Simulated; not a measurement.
# MoN+ (singlet): PBE, r2SCAN, PBE0, B3LYP, wB97M-V, B2PLYP, RPA-PBE over vertical gaps between states, def2-TZVPP

Aim: run MoN+ (singlet) with these functionals over vertical gaps between states, and hold them against the top wave-function level at the same points.

Method: def2-TZVPP, all electrons in the functionals, frozen cores in the correlation of double hybrids and RPA; program: unnamed code, Gaussian basis.

Plan: PBE, r2SCAN, PBE0, B3LYP, wB97M-V, B2PLYP, RPA-PBE, at charge 1, singlet; charge 1, triplet.

7 further runs of the same task are left out: 4 for a known fault of the program, 3 set aside as unsound or not needed. Runs told in other sessions of the task aren't counted.

## 1. The geometry

The geometry is a PBE0/def2-TZVP stationary point (not a proven minimum). No spin-orbit coupling is included. Elements past krypton take def2 core potentials.

2 atoms, charge 1, spin multiplicity 1.

Atoms are counted from 1 here; the program's logs count them from 0.

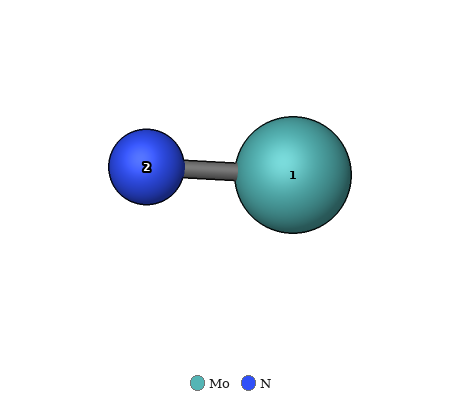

The structure; molybdenum teal, nitrogen blue; atoms are numbered from 1 in the order of the file.

No dispersion term is added; wB97M-V holds VV10 nonlocal correlation. B3LYP takes the VWN-RPA correlation.

The geometry shown and the zero of energy belong to the point charge 1, singlet. The yardstick, UCCSD(T), and other wave-function levels (R restricted, U unrestricted, valence and pair active spaces) come from earlier runs.

## 2. PBE, charge 1, singlet

in.yaml

```yaml
crystal:
  periodic: [false, false, false]
  atoms:
    - {symbol: Mo, position_ang: [0.000000, 0.000000, 0.000000]}
    - {symbol: N, position_ang: [0.000000, 0.000000, 1.575000]}
basis:
  gaussian: {orbitals: def2-TZVPP}
total_charge: 1
magnetization: {spin_polarized: true, initial_magnetization: 0}
hamiltonian: {xc: {name: PBE}}
output: {orbitals: {seedname: orbitals}}
```

Started as:

```bash
> dft run in.yaml --threads 1 --pin off --events-out ev --progress --plain --max-ram 4096MiB --backend cpu
```

What it wrote:

```text
Functional definition: PBE
  name "PBE"
  cite "Perdew, Burke & Ernzerhof, Phys. Rev. Lett. 77, 3865 (1996) doi:10.1103/PhysRevLett.77.3865"
  parent pbe
  parameter kappa = 0.804
  parameter beta = 0.06672455060314922
  exchange = pbe_x(kappa = kappa, mu = beta*pi^2/3)
  correlation = pbe_c(beta = beta)
454 factors; their error is unknown
mean field evaluation 1: about -3301.7937 eV, gradient 9.6e1 eV
mean field evaluation 2: about -3060.3772 eV, gradient 1.8e2 eV
mean field evaluation 4: about -3328.8509 eV, gradient 4.2e1 eV
mean field evaluation 8: about -3334.4221 eV, gradient 1.4e1 eV
mean field evaluation 16: about -3335.1235 eV, gradient 8.4e-6 eV
mean field evaluation 32: about -3335.3947 eV, gradient 1.1e0 eV
mean field evaluation 64: about -3334.4699 eV, gradient 3.5e0 eV
mean field evaluation 96: about -3335.1313 eV, gradient 7.2e-5 eV
mean field evaluation 128: about -3334.3466 eV, gradient 2.8e0 eV
mean field -3335.81675332 eV, -122.5890045866 hartree, gradient 2.3e-5 eV, S^2 1.001096; 11 other end points of the search recorded, 0 dependent functions left out
reference -3335.81678329 eV, -122.5890056880 hartree; 10, 10 occupied and 77, 77 virtual orbitals, 454 factors
Total energy: -3335.81678329 eV, -122.5890056880 hartree
```

It took 13 s on 1 thread of AMD EPYC 7R13, shared host.

From the report: ⟨S²⟩ of the determinant 1.001 (pure singlet: 0.00). The determinant of PBE (⟨S²⟩ 1.00) is far from a pure spin state, so its energy mixes those of several spin states; that is harmless only where they are near-degenerate.

## 3. PBE, charge 1, triplet

in.yaml: that of step 2 with these lines changed.

```diff
@@ -8,3 +8,3 @@
 total_charge: 1
-magnetization: {spin_polarized: true, initial_magnetization: 0}
+magnetization: {spin_polarized: true, initial_magnetization: 2}
 hamiltonian: {xc: {name: PBE}}
```

Launched as before.

What it wrote:

```text
Functional definition: PBE
  name "PBE"
  cite "Perdew, Burke & Ernzerhof, Phys. Rev. Lett. 77, 3865 (1996) doi:10.1103/PhysRevLett.77.3865"
  parent pbe
  parameter kappa = 0.804
  parameter beta = 0.06672455060314922
  exchange = pbe_x(kappa = kappa, mu = beta*pi^2/3)
  correlation = pbe_c(beta = beta)
454 factors; their error is unknown
mean field evaluation 1: about -3303.0330 eV, gradient 9.6e1 eV
mean field evaluation 2: about -3067.4362 eV, gradient 1.8e2 eV
mean field evaluation 4: about -3332.9376 eV, gradient 2.9e1 eV
mean field evaluation 8: about -3335.9595 eV, gradient 7.4e0 eV
mean field evaluation 16: about -3336.1561 eV, gradient 2.2e-4 eV
mean field evaluation 32: about -3333.8545 eV, gradient 1.3e1 eV
mean field -3336.15608653 eV, -122.6014748523 hartree, gradient 2.0e-5 eV, S^2 2.043434; 1 other end points of the search recorded, 0 dependent functions left out
reference -3336.15611740 eV, -122.6014759866 hartree; 11, 9 occupied and 76, 78 virtual orbitals, 454 factors
Total energy: -3336.15611740 eV, -122.6014759866 hartree
```

It took 3.8 s on 1 thread of AMD EPYC 7R13, shared host.

From the report: ⟨S²⟩ of the determinant 2.043 (pure triplet: 2.00).

From charge 1, singlet: -7.8 kcal/mol.

## 4. r2SCAN, charge 1, singlet

in.yaml

```yaml
crystal:
  periodic: [false, false, false]
  atoms:
    - {symbol: Mo, position_ang: [0.000000, 0.000000, 0.000000]}
    - {symbol: N, position_ang: [0.000000, 0.000000, 1.575000]}
basis:
  gaussian: {orbitals: def2-TZVPP}
total_charge: 1
magnetization: {spin_polarized: true, initial_magnetization: 0}
hamiltonian: {xc: {name: r2SCAN}}
```

Launched as before.

What it wrote, cut to the lines that bear on the results:

```text
Functional definition: r2SCAN
  name "r2SCAN"
  cite "Furness, Kaplan, Ning, Perdew & Sun, J. Phys. Chem. Lett. 11, 8208 (2020) doi:10.1021/acs.jpclett.0c02405"
  cite "Furness, Kaplan, Ning, Perdew & Sun, J. Phys. Chem. Lett. 11, 9248 (2020) doi:10.1021/acs.jpclett.0c03077"
  parent r2scan
[...]
454 factors; their error is unknown
[...]
mean field -3336.81422762 eV, -122.6256610913 hartree, gradient 1.0e-5 eV, S^2 1.002553; 12 other end points of the search recorded, 0 dependent functions left out
reference -3336.81423696 eV, -122.6256614344 hartree; 10, 10 occupied and 77, 77 virtual orbitals, 454 factors
Total energy: -3336.81423696 eV, -122.6256614344 hartree
```

Run time: 25 s. Hardware: 1 thread of AMD EPYC 7R13, shared host.

From the report: ⟨S²⟩ of the determinant 1.003 (pure singlet: 0.00). The determinant of r2SCAN (⟨S²⟩ 1.00) is far from a pure spin state, so its energy mixes those of several spin states; that is harmless only where they are near-degenerate.

## 5. r2SCAN, charge 1, triplet

in.yaml: that of step 4 with these lines changed.

```diff
@@ -8,3 +8,3 @@
 total_charge: 1
-magnetization: {spin_polarized: true, initial_magnetization: 0}
+magnetization: {spin_polarized: true, initial_magnetization: 2}
 hamiltonian: {xc: {name: r2SCAN}}
```

The command is unchanged.

What it wrote:

```text
Functional definition: r2SCAN
  name "r2SCAN"
  cite "Furness, Kaplan, Ning, Perdew & Sun, J. Phys. Chem. Lett. 11, 8208 (2020) doi:10.1021/acs.jpclett.0c02405"
  cite "Furness, Kaplan, Ning, Perdew & Sun, J. Phys. Chem. Lett. 11, 9248 (2020) doi:10.1021/acs.jpclett.0c03077"
  parent r2scan
  parameter k0 = 0.174
  parameter k1 = 0.065
  parameter a1 = 4.9479
  exchange = r2scan_x(k0 = k0, k1 = k1, a1 = a1)
  correlation = r2scan_c
454 factors; their error is unknown
mean field evaluation 1: about -3308.5763 eV, gradient 8.8e1 eV
mean field evaluation 2: about -3090.6183 eV, gradient 1.8e2 eV
mean field evaluation 4: about -3336.2000 eV, gradient 1.5e1 eV
mean field evaluation 8: about -3337.0655 eV, gradient 9.7e-2 eV
mean field evaluation 16: about -3337.0622 eV, gradient 3.2e-4 eV
mean field evaluation 32: about -3337.0622 eV, gradient 1.1e-2 eV
mean field -3337.06224629 eV, -122.6347756092 hartree, gradient 8.5e-5 eV, S^2 2.098437; 4 other end points of the search recorded, 0 dependent functions left out
reference -3337.06225584 eV, -122.6347759602 hartree; 11, 9 occupied and 76, 78 virtual orbitals, 454 factors
Total energy: -3337.06225584 eV, -122.6347759602 hartree
```

Wall time 7.5 s (1 thread of AMD EPYC 7R13, shared host).

From the report: ⟨S²⟩ of the determinant 2.098 (pure triplet: 2.00).

From charge 1, singlet: -5.7 kcal/mol.

## 6. PBE0, charge 1, singlet

in.yaml: that of step 5 with these lines changed.

```diff
@@ -8,3 +8,4 @@
 total_charge: 1
-magnetization: {spin_polarized: true, initial_magnetization: 2}
-hamiltonian: {xc: {name: r2SCAN}}
+magnetization: {spin_polarized: true, initial_magnetization: 0}
+hamiltonian: {xc: {name: PBE0}}
+output: {orbitals: {seedname: orbitals}}
```

Same command.

What it wrote:

```text
Functional definition: PBE0
  name "PBE0"
  cite "Adamo & Barone, J. Chem. Phys. 110, 6158 (1999) doi:10.1063/1.478522"
  cite "Perdew, Burke & Ernzerhof, Phys. Rev. Lett. 77, 3865 (1996) doi:10.1103/PhysRevLett.77.3865"
  parent pbe
  parameter a = 0.25
  parameter kappa = 0.804
  parameter beta = 0.06672455060314922
  exchange = (1 - a)*pbe_x(kappa = kappa, mu = beta*pi^2/3) + a*exact_x
  correlation = pbe_c(beta = beta)
524 factors; their error is unknown
mean field evaluation 1: about -3307.6836 eV, gradient 8.4e1 eV
mean field evaluation 2: about -3106.2851 eV, gradient 1.8e2 eV
mean field evaluation 4: about -3333.2419 eV, gradient 1.3e1 eV
mean field evaluation 8: about -3333.8039 eV, gradient 8.0e-2 eV
mean field evaluation 16: about -3333.8727 eV, gradient 1.8e-5 eV
mean field evaluation 32: about -3333.8725 eV, gradient 2.4e-1 eV
mean field -3334.60735989 eV, -122.5445601980 hartree, gradient 1.7e-5 eV, S^2 1.001921; 5 other end points of the search recorded, 0 dependent functions left out
reference -3334.60738118 eV, -122.5445609802 hartree; 10, 10 occupied and 77, 77 virtual orbitals, 524 factors
Total energy: -3334.60738118 eV, -122.5445609802 hartree
```

Wall time 6.5 s (1 thread of AMD EPYC 7R13, shared host).

From the report: ⟨S²⟩ of the determinant 1.002 (pure singlet: 0.00). The determinant of PBE0 (⟨S²⟩ 1.00) is far from a pure spin state, so its energy mixes those of several spin states; that is harmless only where they are near-degenerate.

## 7. PBE0, charge 1, triplet

in.yaml: that of step 6 with these lines changed.

```diff
@@ -8,3 +8,3 @@
 total_charge: 1
-magnetization: {spin_polarized: true, initial_magnetization: 0}
+magnetization: {spin_polarized: true, initial_magnetization: 2}
 hamiltonian: {xc: {name: PBE0}}
```

Launched as before.

What it wrote:

```text
Functional definition: PBE0
  name "PBE0"
  cite "Adamo & Barone, J. Chem. Phys. 110, 6158 (1999) doi:10.1063/1.478522"
  cite "Perdew, Burke & Ernzerhof, Phys. Rev. Lett. 77, 3865 (1996) doi:10.1103/PhysRevLett.77.3865"
  parent pbe
  parameter a = 0.25
  parameter kappa = 0.804
  parameter beta = 0.06672455060314922
  exchange = (1 - a)*pbe_x(kappa = kappa, mu = beta*pi^2/3) + a*exact_x
  correlation = pbe_c(beta = beta)
524 factors; their error is unknown
mean field evaluation 1: about -3308.8701 eV, gradient 8.4e1 eV
mean field evaluation 2: about -3115.3024 eV, gradient 1.8e2 eV
mean field evaluation 4: about -3334.2759 eV, gradient 1.3e1 eV
mean field evaluation 8: about -3334.8781 eV, gradient 3.6e-1 eV
mean field evaluation 16: about -3334.9605 eV, gradient 2.1e-4 eV
mean field -3334.96046075 eV, -122.5575364151 hartree, gradient 3.8e-5 eV, S^2 2.074299; 0 other end points of the search recorded, 0 dependent functions left out
reference -3334.96048278 eV, -122.5575372249 hartree; 11, 9 occupied and 76, 78 virtual orbitals, 524 factors
Total energy: -3334.96048278 eV, -122.5575372249 hartree
```

Wall time 1.6 s (1 thread of AMD EPYC 7R13, shared host).

From the report: ⟨S²⟩ of the determinant 2.074 (pure triplet: 2.00).

From charge 1, singlet: -8.1 kcal/mol.

## 8. B3LYP, charge 1, singlet

in.yaml

```yaml
crystal:
  periodic: [false, false, false]
  atoms:
    - {symbol: Mo, position_ang: [0.000000, 0.000000, 0.000000]}
    - {symbol: N, position_ang: [0.000000, 0.000000, 1.575000]}
basis:
  gaussian: {orbitals: def2-TZVPP}
total_charge: 1
magnetization: {spin_polarized: true, initial_magnetization: 0}
hamiltonian: {xc: {name: B3LYP}}
```

The command is unchanged.

What it wrote, cut to the lines that bear on the results:

```text
Functional definition: B3LYP
  name "B3LYP"
  cite "Stephens, Devlin, Chabalowski & Frisch, J. Phys. Chem. 98, 11623 (1994) doi:10.1021/j100096a001"
  cite "Becke, Phys. Rev. A 38, 3098 (1988) doi:10.1103/PhysRevA.38.3098"
  cite "Lee, Yang & Parr, Phys. Rev. B 37, 785 (1988) doi:10.1103/PhysRevB.37.785"
  cite "Vosko, Wilk & Nusair, Can. J. Phys. 58, 1200 (1980) doi:10.1139/p80-159"
[...]
517 factors; their error is unknown
[...]
mean field -3337.21371467 eV, -122.6403419695 hartree, gradient 1.9e-5 eV, S^2 1.001522; 5 other end points of the search recorded, 0 dependent functions left out
reference -3337.21388953 eV, -122.6403483954 hartree; 10, 10 occupied and 77, 77 virtual orbitals, 517 factors
Total energy: -3337.21388953 eV, -122.6403483954 hartree
```

It took 7 s on 1 thread of AMD EPYC 7R13, shared host.

From the report: ⟨S²⟩ of the determinant 1.002 (pure singlet: 0.00). The determinant of B3LYP (⟨S²⟩ 1.00) is far from a pure spin state, so its energy mixes those of several spin states; that is harmless only where they are near-degenerate.

(Continued in part 2 of 2.)
